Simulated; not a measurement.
**Al2O3 (R-3c): V_O, q = −1**

One charge state (−1) of a vacancy in Al2O3 (R-3c), run in a cell of 80 host atoms with 1 O taken out.

Program: an electronic-structure code. Level of theory: plane-wave PAW DFT, PBEsol; relaxation and single points of a defect supercell at fixed charge in a uniform background. Results are calculated unless marked as measured.

## 1. The starting structure

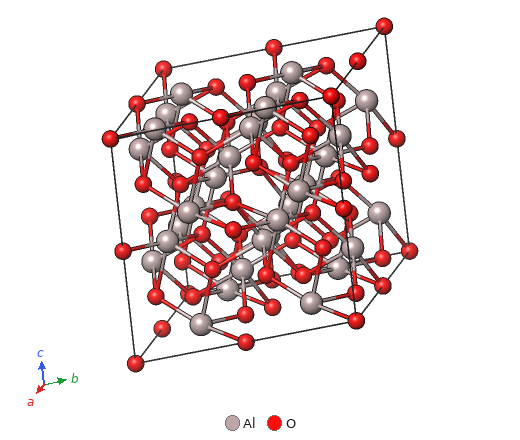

The starting structure, seen slightly off an axis (aluminium light grey, oxygen red). Bonds to atoms that aren't drawn are left out. Some periodic images of atoms are drawn too.

The cell holds 79 atoms: 32 Al and 47 O. Its edges and angles: a = 9.970 Å, b = 9.970 Å, c = 9.970 Å, α = 55.3°, β = 55.3°, γ = 55.3°. It derives from Al2O3 (space group R-3c). Nearest the centre at fractional (0.625, 0.278, 0.472): Al41 at 1.81 Å, Al2 at 1.81 Å, Al53 at 1.91 Å, Al52 at 1.91 Å, O16 at 2.45 Å, O79 at 2.45 Å, O57 at 2.55 Å, O18 at 2.55 Å. The cell carries charge −1.

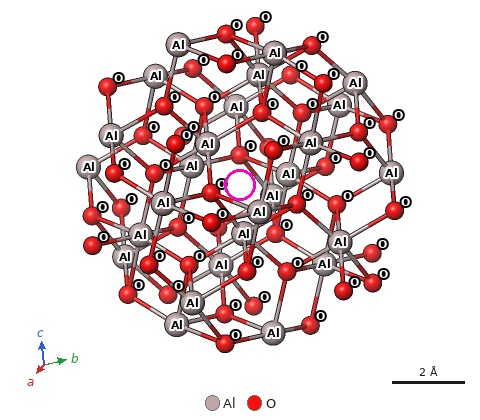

The atoms within 5 Å of the centre. A ring marks the centre wherever it is empty.

Coordinates:

```xyz
79
Lattice="4.6301 2.6732 8.4150 -4.6301 2.6732 8.4150 0.0000 -5.3464 8.4150" Properties=species:S:1:pos:R:3 pbc="T T T"
Al    0.0000    0.0000    8.1788
Al    0.0000    0.0000   10.7549
Al    0.0000    0.0000    1.8675
Al    0.0000    0.0000    4.4437
O     0.8990   -1.3366    5.2594
O     1.6070    0.1103    7.3631
O    -1.6070   -0.1103    5.2594
O     0.7080    1.4469    5.2594
O    -0.7080   -1.4469    7.3631
O    -0.8990    1.3366    7.3631
Al    0.0000   -2.6732   12.3863
Al    0.0000   -2.6732   14.9624
Al    0.0000   -2.6732    6.0750
Al    0.0000   -2.6732    8.6512
O     0.8990   -4.0098    9.4669
O     1.6070   -2.5629   11.5706
O    -1.6070   -2.7835    9.4669
O     0.7080   -1.2263    9.4669
O    -0.7080   -4.1201   11.5706
O    -0.8990   -1.3366   11.5706
Al   -2.3151    1.3366   12.3863
Al   -2.3151    1.3366   14.9624
Al   -2.3151    1.3366    6.0750
Al   -2.3151    1.3366    8.6512
O    -1.4160    0.0000    9.4669
O    -0.7080    1.4469   11.5706
O    -3.9221    1.2263    9.4669
O    -1.6070    2.7835    9.4669
O    -3.0231   -0.1103   11.5706
O    -3.2141    2.6732   11.5706
Al   -2.3151   -1.3366   16.5938
Al   -2.3151   -1.3366   19.1699
Al   -2.3151   -1.3366   10.2825
Al   -2.3151   -1.3366   12.8587
O    -1.4160   -2.6732   13.6744
O    -0.7080   -1.2263   15.7781
O    -3.9221   -1.4469   13.6744
O    -1.6070    0.1103   13.6744
O    -3.0231   -2.7835   15.7781
O    -3.2141    0.0000   15.7781
Al    2.3151    1.3366   12.3863
Al    2.3151    1.3366   14.9624
Al    2.3151    1.3366    6.0750
Al    2.3151    1.3366    8.6512
O     3.2141    0.0000    9.4669
O     3.9221    1.4469   11.5706
O     0.7080    1.2263    9.4669
O     3.0231    2.7835    9.4669
O     1.4160    2.6732   11.5706
Al    2.3151   -1.3366   16.5938
Al    2.3151   -1.3366   19.1699
Al    2.3151   -1.3366   10.2825
Al    2.3151   -1.3366   12.8587
O     3.2141   -2.6732   13.6744
O     3.9221   -1.2263   15.7781
O     0.7080   -1.4469   13.6744
O     3.0231    0.1103   13.6744
O     1.6070   -2.7835   15.7781
O     1.4160    0.0000   15.7781
Al    0.0000    2.6732   16.5938
Al    0.0000    2.6732   19.1699
Al    0.0000    2.6732   10.2825
Al    0.0000    2.6732   12.8587
O     0.8990    1.3366   13.6744
O     1.6070    2.7835   15.7781
O    -1.6070    2.5629   13.6744
O     0.7080    4.1201   13.6744
O    -0.7080    1.2263   15.7781
O    -0.8990    4.0098   15.7781
Al    0.0000    0.0000   20.8013
Al    0.0000    0.0000   23.3774
Al    0.0000    0.0000   14.4900
Al    0.0000    0.0000   17.0662
O     0.8990   -1.3366   17.8818
O     1.6070    0.1103   19.9856
O    -1.6070   -0.1103   17.8818
O     0.7080    1.4469   17.8818
O    -0.7080   -1.4469   19.9856
O    -0.8990    1.3366   19.9856
```

Screening for the image-charge correction: ε∞ = (3.29, 3.29, 3.26), ε0 = (9.66, 9.66, 11.75), from a response run on this crystal (DFPT, PBEsol) at that run's own cell.

The relaxed host is scaled by −3.0 % along all axes; the dielectric constants are those of the unstrained host.

The cell's shortest repeat is 9.3 Å.

Spin is on, and the cell's moment is fixed at 1 μB.

## 2. Geometry, PBEsol

Each atom starts 0.05 Å or so off its site in a random direction: a symmetric start keeps its symmetry, and would miss off-centre moves and Jahn–Teller distortions. Forces are taken at one point at (¼, ¼, ¼). The cell holds 1 electron more than the neutral one, with a uniform background that keeps it neutral on the whole. The electron count is odd, so at least one spin is unpaired; this run locks the moment at 1 μB.

qm1_M1.relax/input.yaml

```yaml
crystal:
  lattice:
    - [2.31505308, 1.33659652, 4.20749386]
    - [-2.31505308, 1.33659652, 4.20749386]
    - [0.0, -2.67319304, 4.20749386]
  atoms:
    - { symbol: Al, position: [0.6479532, 0.6479532, 0.6479532] }
    - { symbol: Al, position: [0.8520468, 0.8520468, 0.8520468] }
    - { symbol: Al, position: [0.1479532, 0.1479532, 0.1479532] }
    - { symbol: Al, position: [0.3520468, 0.3520468, 0.3520468] }
    - { symbol: O, position: [0.44416831, 0.05583169, 0.75] }
    - { symbol: O, position: [0.94416831, 0.25, 0.55583169] }
    - { symbol: O, position: [0.05583169, 0.75, 0.44416831] }
    - { symbol: O, position: [0.75, 0.44416831, 0.05583169] }
    - { symbol: O, position: [0.25, 0.55583169, 0.94416831] }
    - { symbol: O, position: [0.55583169, 0.94416831, 0.25] }
  supercell: [2, 2, 2]
  defects: [{ vacancy: 48 }]
total_charge: -1
basis:
  ecutwfc: 420
  xc_grid: 2
hamiltonian:
  xc: pbesol
  pseudopotentials: { kind: paw, paw: { folder: soft_1 }, xc_functional: pbe }
kpoints:
  mp_grid: { grid: [1, 1, 1], shift: [0.25, 0.25, 0.25] }
magnetization:
  spin_polarized: true
  initial_magnetization: 1
  spin_locking: { lock_magnetization: hard }
scf:
  occupations: { method: fixed }
  max_iter: 60
output:
  forces: true
  charged_corrections: { epsilon: [3.29, 3.29, 3.26], static_epsilon: [9.66, 9.66, 11.75] }
relax:
  f_tol: 0.02
  max_steps: 80
  random_displacement: { amplitude: 0.05, seed: 7626 }
checkpoint:
  write: "../qm1_M1.relax.run"
  compress: false
  write_wavefunctions: true
  write_every: 100000
```

Run with:

```
$ dft run input.yaml --threads 4 --pin off --max-ram 7536MiB --backend cpu --events-out ev --progress --plain --runs-dir out
```

Numbers of over 12 decimals in the logs are rounded to 6 here.

Output:

```text
[... repeated set-up lines and file paths are left out, and long positions are rounded to six places ...]
Engine: dft, aarch64-unknown-linux-gnu
Pseudopotentials: kind: paw
Pseudopotential: Al, paw, valence charge 3, recommended cutoff 420 eV (normal), soft_1/Al.paw
Pseudopotential: O, paw, valence charge 6, recommended cutoff 420 eV (normal), soft_1/O.paw
Functional definition: PBEsol
  exchange = pbesol_x
  correlation = pbesol_c
Crystal: 79 atoms, lattice volume = 624.922 Å³
Basis set: ecut = 420 eV, 12233 PW (Γ), exchange–correlation on 144×144×144 points (8 copies of the dense FFT grid, shifted against one another)
Bands: 269, of which v1, the nominal top of the filled ones, is band 190 counted from 1 (189 counted from 0)
Symmetry: 1 space group operations
k-points: 1
Non-local potential: Al, projectors of the file, l = 0: 2, l = 1: 2, l = 2: 1
Non-local potential: O, projectors of the file, l = 0: 2, l = 1: 2, l = 2: 1
PAW form: soft (Blöchl's): semilocal exchange-correlation on the pseudo side does not see the compensation charge
PAW frozen core: Al, regenerated for the run's functional, and the local potential with it (the file was generated under x = pbe(κ = 0.804, μ = 0.219515), c = pbe(β = 0.066725))
PAW frozen core: O, regenerated for the run's functional, and the local potential with it (the file was generated under x = pbe(κ = 0.804, μ = 0.219515), c = pbe(β = 0.066725))
PAW one-centre angular grid: Al, 110 points (default); XC on 64 Gauss nodes
PAW one-centre angular grid: O, 110 points (default); XC on 64 Gauss nodes
Initial density: superposition of atomic densities (chi_scale 0.1, normalization cell, long waves kept (reshape's long-wave potential 0.19 eV rms))
Starting moments: Σ|m| = 1 μB on 79 of 79 sites
Initial wavefunctions: pseudopotential atomic-orbital guess
Functional: x = pbesol(κ = 0.804, μ = 0.123457), c = pbesol(β = 0.046)
SCF iter   1: F=—  HF=-43270.108629 eV  |F-HF|=—  |Δ(HF+E_count)|=         —  Δρ=6.34e-2 (↑6.28e-2 ↓6.34e-2)  dr2=9.08e1  dr2_m=2.55e-2  M=1.000 μB ∫|m|=1.001 μB  β_m=0.30  ethr=3.10e-3  ⟨swp⟩=4.0  Hψ=1652  notcnv=0  defer=154
preconditioner: auto → Resta (q_TF=auto, 2.510 Å⁻¹)  ε∞=3.2  [insulator: Δε(μ)=0.357 eV  Ē_g=19.336 eV  n_scr=168 (ndim 8)  ℏωp=28.9 eV  f_vac=0.000  ε∞_Penn≈3.2]
spin=Collinear: Resta preconditioning applied to the charge; magnetization (m = ρ↑ − ρ↓) channel mixes plain (no charge-response kernel on spin).
SCF iter   2: F=—  HF=-43250.255292 eV  |F-HF|=—  |Δ(HF+E_count)|=    1.99e1  Δρ=3.17e-2 (↑3.11e-2 ↓3.17e-2)  dr2=2.39e1  dr2_m=6.11e-3  M=1.000 μB ∫|m|=1.003 μB  β_m=0.44  ethr=3.10e-3  ⟨swp⟩=2.0  Hψ=906  notcnv=0  defer=150
SCF iter   3: F=—  HF=-43243.303272 eV  |F-HF|=—  |Δ(HF+E_count)|=    6.95e0  Δρ=1.24e-2 (↑1.21e-2 ↓1.24e-2)  dr2=1.80e0  dr2_m=1.80e-3  M=1.000 μB ∫|m|=1.014 μB  β_m=0.69  ethr=3.10e-3  ⟨swp⟩=2.0  Hψ=772  notcnv=0  defer=152
SCF iter   4: F=—  HF=-43242.909109 eV  |F-HF|=—  |Δ(HF+E_count)|=   3.94e-1  Δρ=1.01e-3 (↑1.01e-3 ↓9.87e-4)  dr2=1.64e-2  dr2_m=4.30e-5  M=1.000 μB ∫|m|=1.025 μB  β_m=0.72  ethr=4.76e-4  ⟨swp⟩=2.0  Hψ=561  notcnv=0  defer=155
SCF iter   5: F=—  HF=-43242.912236 eV  |F-HF|=—  |Δ(HF+E_count)|=   3.13e-3  Δρ=3.44e-4 (↑3.44e-4 ↓3.39e-4)  dr2=1.85e-3  dr2_m=4.40e-6  M=1.000 μB ∫|m|=1.025 μB  β_m=0.79  ethr=4.33e-6  ⟨swp⟩=3.0  Hψ=681  notcnv=0  defer=155
SCF iter   6: F=—  HF=-43242.913293 eV  |F-HF|=—  |Δ(HF+E_count)|=   1.06e-3  Δρ=1.77e-4 (↑1.77e-4 ↓1.75e-4)  dr2=5.29e-4  dr2_m=5.03e-7  M=1.000 μB ∫|m|=1.025 μB  β_m=0.75  ethr=4.89e-7  ⟨swp⟩=2.0  Hψ=757  notcnv=0  defer=155
SCF iter   7: F=—  HF=-43242.913283 eV  |F-HF|=—  |Δ(HF+E_count)|=   1.05e-5  Δρ=3.70e-5 (↑3.70e-5 ↓3.68e-5)  dr2=3.07e-5  dr2_m=5.80e-8  M=1.000 μB ∫|m|=1.025 μB  β_m=0.84  ethr=1.40e-7  ⟨swp⟩=2.5  Hψ=736  notcnv=0  defer=155
SCF iter   8: F=-43242.913286 eV  HF=-43242.913287 eV  |F-HF|=1.15e-6  |Δ(HF+E_count)|=   4.92e-6  Δρ=1.19e-5 (↑1.19e-5 ↓1.18e-5)  dr2=3.14e-6  dr2_m=1.82e-9  M=1.000 μB ∫|m|=1.025 μB  ethr=2.64e-9  ⟨swp⟩=3.5  Hψ=1305  notcnv=0
SCF 1 converged in 8 iterations: F = -43242.913286 eV  dr2 = 3.14e-6
  greatest PAW one-centre occupation: 0.867 electrons in one spin orbital (limit 2), on the O atom at site 73 (counted from 0), in its partial waves of l = 0
relax step   1: F+E_penalty+E_count = -43242.91328629 eV  Δ(F+E_penalty+E_count) = +0.000e0 eV  max|allowed force component| = 2.169e0 eV/Å  Δτ_max = 0.0000 Å  (8 SCF iters, dr2 threshold 1.00e-5 eV, accepted)
[... the SCF cycles and remarks between the steps are left out from here to the last step ...]
relax step   2: F+E_penalty+E_count = -43244.34281156 eV  Δ(F+E_penalty+E_count) = -1.430e0 eV  max|allowed force component| = 1.412e0 eV/Å  Δτ_max = 0.0693 Å  (5 SCF iters, dr2 threshold 1.00e-4 eV, accepted)
relax step   3: F+E_penalty+E_count = -43245.49455241 eV  Δ(F+E_penalty+E_count) = -1.152e0 eV  max|allowed force component| = 5.202e-1 eV/Å  Δτ_max = 0.1493 Å  (7 SCF iters, dr2 threshold 1.00e-4 eV, accepted)
relax step   4: F+E_penalty+E_count = -43245.59904844 eV  Δ(F+E_penalty+E_count) = -1.045e-1 eV  max|allowed force component| = 3.334e-1 eV/Å  Δτ_max = 0.0441 Å  (5 SCF iters, dr2 threshold 3.67e-5 eV, accepted)
relax step   5: F+E_penalty+E_count = -43245.36491848 eV  Δ(F+E_penalty+E_count) = +2.341e-1 eV  max|allowed force component| = 1.872e0 eV/Å  Δτ_max = 0.1407 Å  (6 SCF iters, dr2 threshold 1.51e-5 eV, rejected (line search))
relax step   6: F+E_penalty+E_count = -43245.65863192 eV  Δ(F+E_penalty+E_count) = -5.958e-2 eV  max|allowed force component| = 2.048e-1 eV/Å  Δτ_max = 0.0343 Å  (8 SCF iters, accepted)
relax step   7: F+E_penalty+E_count = -43245.66984439 eV  Δ(F+E_penalty+E_count) = -1.121e-2 eV  max|allowed force component| = 3.641e-1 eV/Å  Δτ_max = 0.1000 Å  (7 SCF iters, dr2 threshold 1.58e-5 eV, accepted)
relax step   8: F+E_penalty+E_count = -43245.70278507 eV  Δ(F+E_penalty+E_count) = -3.294e-2 eV  max|allowed force component| = 2.276e-1 eV/Å  Δτ_max = 0.0182 Å  (5 SCF iters, dr2 threshold 5.00e-5 eV, accepted)
relax step   9: F+E_penalty+E_count = -43245.78484742 eV  Δ(F+E_penalty+E_count) = -8.206e-2 eV  max|allowed force component| = 2.691e-1 eV/Å  Δτ_max = 0.1080 Å  (7 SCF iters, dr2 threshold 2.03e-5 eV, accepted)
relax step  10: F+E_penalty+E_count = -43245.61203724 eV  Δ(F+E_penalty+E_count) = +1.728e-1 eV  max|allowed force component| = 1.035e0 eV/Å  Δτ_max = 0.1894 Å  (7 SCF iters, dr2 threshold 2.83e-5 eV, rejected (line search))
relax step  11: F+E_penalty+E_count = -43245.83747604 eV  Δ(F+E_penalty+E_count) = -5.263e-2 eV  max|allowed force component| = 3.634e-1 eV/Å  Δτ_max = 0.0353 Å  (9 SCF iters, accepted)
relax step  12: F+E_penalty+E_count = -43245.84328885 eV  Δ(F+E_penalty+E_count) = -5.813e-3 eV  max|allowed force component| = 5.571e-1 eV/Å  Δτ_max = 0.1000 Å  (5 SCF iters, dr2 threshold 1.00e-4 eV, accepted)
relax step  13: F+E_penalty+E_count = -43245.87353834 eV  Δ(F+E_penalty+E_count) = -3.025e-2 eV  max|allowed force component| = 1.357e-1 eV/Å  Δτ_max = 0.0513 Å  (5 SCF iters, dr2 threshold 1.00e-4 eV, accepted)
relax step  14: F+E_penalty+E_count = -43245.87347304 eV  Δ(F+E_penalty+E_count) = +6.530e-5 eV  max|allowed force component| = 1.150e-1 eV/Å  Δτ_max = 0.0390 Å  (7 SCF iters, dr2 threshold 1.15e-6 eV, rejected (line search))
relax step  15: F+E_penalty+E_count = -43245.87353899 eV  Δ(F+E_penalty+E_count) = -6.455e-7 eV  max|allowed force component| = 1.358e-1 eV/Å  Δτ_max = 0.0000 Å  (8 SCF iters, accepted)
relax step  16: F+E_penalty+E_count = -43245.87347187 eV  Δ(F+E_penalty+E_count) = +6.712e-5 eV  max|allowed force component| = 1.151e-1 eV/Å  Δτ_max = 0.0390 Å  (7 SCF iters, dr2 threshold 1.15e-6 eV, rejected (line search))
relax step  17: F+E_penalty+E_count = -43245.87887439 eV  Δ(F+E_penalty+E_count) = -5.335e-3 eV  max|allowed force component| = 3.632e-2 eV/Å  Δτ_max = 0.0195 Å  (7 SCF iters, accepted)
relax step  18: F+E_penalty+E_count = -43245.87955640 eV  Δ(F+E_penalty+E_count) = -6.820e-4 eV  max|allowed force component| = 2.228e-2 eV/Å  Δτ_max = 0.0059 Å  (7 SCF iters, accepted)
SCF iter   1: F=—  HF=-43245.879466 eV  |F-HF|=—  |Δ(HF+E_count)|=         —  Δρ=6.78e-5 (↑6.78e-5 ↓6.49e-5)  dr2=1.10e-4  dr2_m=9.43e-7  M=1.000 μB ∫|m|=1.057 μB  β_m=0.30  ethr=2.12e-7  ⟨swp⟩=4.0  Hψ=1043  notcnv=0  defer=155
SCF iter   2: F=—  HF=-43245.879454 eV  |F-HF|=—  |Δ(HF+E_count)|=   1.14e-5  Δρ=4.61e-5 (↑4.61e-5 ↓4.34e-5)  dr2=5.02e-5  dr2_m=5.56e-7  M=1.000 μB ∫|m|=1.057 μB  β_m=0.60  ethr=2.90e-8  ⟨swp⟩=1.0  Hψ=554  notcnv=0  defer=151
SCF iter   3: F=—  HF=-43245.879717 eV  |F-HF|=—  |Δ(HF+E_count)|=   2.63e-4  Δρ=8.49e-6 (↑8.49e-6 ↓6.79e-6)  dr2=9.79e-7  dr2_m=3.21e-8  M=1.000 μB ∫|m|=1.057 μB  β_m=0.63  ethr=1.32e-8  ⟨swp⟩=2.0  Hψ=674  notcnv=0  defer=151
SCF iter   4: F=—  HF=-43245.879717 eV  |F-HF|=—  |Δ(HF+E_count)|=   1.12e-7  Δρ=3.23e-6 (↑3.23e-6 ↓2.63e-6)  dr2=1.53e-7  dr2_m=4.34e-9  M=1.000 μB ∫|m|=1.057 μB  β_m=0.77  ethr=2.64e-11  ⟨swp⟩=4.5  Hψ=1419  notcnv=0
SCF iter   5: F=-43245.879717 eV  HF=-43245.879717 eV  |F-HF|=4.97e-9  |Δ(HF+E_count)|=   1.84e-8  Δρ=6.66e-7 (↑6.59e-7 ↓6.66e-7)  dr2=7.41e-9  dr2_m=4.35e-11  M=1.000 μB ∫|m|=1.057 μB  ethr=2.64e-11  ⟨swp⟩=4.0  Hψ=1214  notcnv=0
SCF 19 converged in 5 iterations: F = -43245.879717 eV  dr2 = 7.41e-9
relax step  19: F+E_penalty+E_count = -43245.87971730 eV  Δ(F+E_penalty+E_count) = -1.609e-4 eV  max|allowed force component| = 1.477e-2 eV/Å  Δτ_max = 0.0012 Å  (5 SCF iters, accepted)
NSCF: frozen V_eff on 1 k-points
the band table was solved once a step of the walk had ended and its energy, with any forces and stress, was formed, with the checks that follow a solve (2803 applications of the Hamiltonian). They found nothing against the state; [...]
SCF converged after 5 iterations
Magnetization: 1.0000 μB (190.0000 up, 189.0000 down)
Absolute magnetization: 1.0607 μB (∫|ρ↑−ρ↓|, with the PAW one-centre terms)
Spin contamination: 0.0033 ħ² per cell (⟨S²⟩ above its minimum at these occupations)
Per-site moments (μB) at R_I (Å): [(0.000294728, 0.742895), (0.045465, 0.756133), (0.000126846, 0.744002), [... 76 left out ...]
Free energy (F): -43245.879717 eV
Harris-Foulkes:  -43245.879717 eV  (|F-HF|=4.97e-9)
Internal energy: -43245.879717 eV  (E = F + TS)
E sigma→0 (E₀):  -43245.879717 eV
Fermi energy:    14.875227 (↑ 14.875227, ↓ 10.697070) eV
--- Per-component energies (eV) ---
  E_band       = 780.024896
  E_kinetic    = 9088.865985
  E_local      = -15011.641342  (includes V_loc(G=0)·N_el)
  E_nonlocal   = 2817.183094
  E_hartree    = 5747.584173
  E_xc         = -4659.332428
  E_vxc        = -5387.093275  (∫ρ·V_xc dr)
  E_paw        = -22056.639190  (= ΣΔE_a)
  E_vpaw       = -2222.495573  (= ΣTr[D̂ρ^β])
  E_aug_tail   = 0.037410  (compensation charges beyond the density's cutoff)
  E_ewald      = -19174.208402
  E_core_change = 2.270982  (= ΣΔE_core)
  E_smearing   = -0.000000  (= −TS)
  E_closure    = 0.000000  (closes the sum)
  E_deformation_potential = -20.176299  (in the stress; not in F)
  Σ components = -43245.879717   (vs F -43245.879717, Δ=0.00e0)
--- Forces (eV/Å), atoms counted from 1 ---
  atom   1  Al     0.00435744    -0.00310960     0.00066992
  atom   2  Al    -0.00578801    -0.00247658    -0.00067038
  [... 13 atoms left out ...]
  atom  16  O     -0.00186657    -0.00000261     0.00489772
  [... 1 atom left out ...]
  atom  18  O      0.00129081    -0.00130799    -0.00236876
  [... 22 atoms left out ...]
  atom  41  Al     0.00178310     0.00455662     0.00125556
  [... 3 atoms left out ...]
  atom  45  O      0.00233138    -0.00791267     0.00245023
  [... 6 atoms left out ...]
  atom  52  Al    -0.00109179     0.00625767    -0.00213812
  atom  53  Al     0.00095002    -0.00227122    -0.00267947
  [... 2 atoms left out ...]
  atom  56  O      0.00394610    -0.00713691    -0.00582166
  atom  57  O      0.00097025    -0.00106491     0.00485118
  [... 21 atoms left out ...]
  atom  79  O      0.00041909     0.00533311    -0.00513699
  max |Σ_I F_I| component: 6.58e-6 eV/Å
--- Charged-cell corrections in eV (Makov–Payne, q = -1.000 e, ε = [9.660, 9.660, 11.750]) ---
  F (periodic)     = -43245.879717  (uncorrected; the corrections below are reported, never added to it)
  E_corr1          = +0.235876  (monopole, q²α_M/2ε̄L, of the cell on which ε is isotropic)
  F Makov-Payne    = -43245.643841  (F + E_corr1; no measured alignment; for a localised charge, not one spread in a band: unchecked)
  no potential alignment in this run, which stands beside a crystal: run the host's input off dft write-host-input, and read the two finished runs by dft place-levels (neither reads a slab, a wire or a sheet, whose cell leaves a vacuum)
--- Band table (eV) ---
  k-point 0 ↑: bands = ["-11.1532", "-10.5692", "-10.0865", "-10.0708", [... 261 left out ...] "22.2996", "22.3904", "22.4353", "22.4497"]
  k-point 0 ↓: bands = ["-11.1476", "-10.5633", "-10.0828", "-10.0685", [... 261 left out ...] "22.3211", "22.4015", "22.4468", "22.4664"]
--- Relaxed structure (19 steps of the walk, 15 accepted, 0 SCFs on fresh bases) ---
  F+E_penalty+E_count = -43245.87971730 eV   max|allowed force component| = 1.477e-2 eV/Å
  atoms:
    - { symbol: Al, position: [0.325289, 0.325206, 0.323248] }
    - { symbol: Al, position: [0.438560, 0.424046, 0.420901] }
    [... 13 atoms left out ...]
    - { symbol: O, position: [0.472167, 0.123523, 0.781481] }
    [... 1 atom left out ...]
    - { symbol: O, position: [0.380145, 0.220914, 0.526505] }
    [... 22 atoms left out ...]
    - { symbol: Al, position: [0.768004, 0.313403, 0.353538] }
    [... 3 atoms left out ...]
    - { symbol: O, position: [0.722119, 0.029840, 0.375350] }
    [... 6 atoms left out ...]
    - { symbol: Al, position: [0.579984, 0.079592, 0.574044] }
    - { symbol: Al, position: [0.682877, 0.169460, 0.677409] }
    [... 2 atoms left out ...]
    - { symbol: O, position: [0.529945, 0.372399, 0.722553] }
    - { symbol: O, position: [0.880233, 0.217230, 0.533407] }
    [... 21 atoms left out ...]
    - { symbol: O, position: [0.784732, 0.955440, 0.632301] }
```

The job ended after 8.1 min (4 threads of Arm Neoverse N1, shared host; peak memory 2.1 GiB; 32 min of CPU time).

(Part 1 of 2 ends here.)

[Logs are printed without paths, hosts, clocks, repeated set-up lines and the standing remarks that a program may print on its own settings, such as how far it seeks lower states.]

[Hosts, paths, dates, database ids (printed as entryN), source tags and the programs' standing remarks are cut or masked in the printed files.]

[A defect's name tells the site on which it was built; relaxed atoms can leave that site.]

[For some hosts the program warned that the k-mesh of the response run may be too coarse for force constants and the static dielectric constant; such warnings are not shown here.]
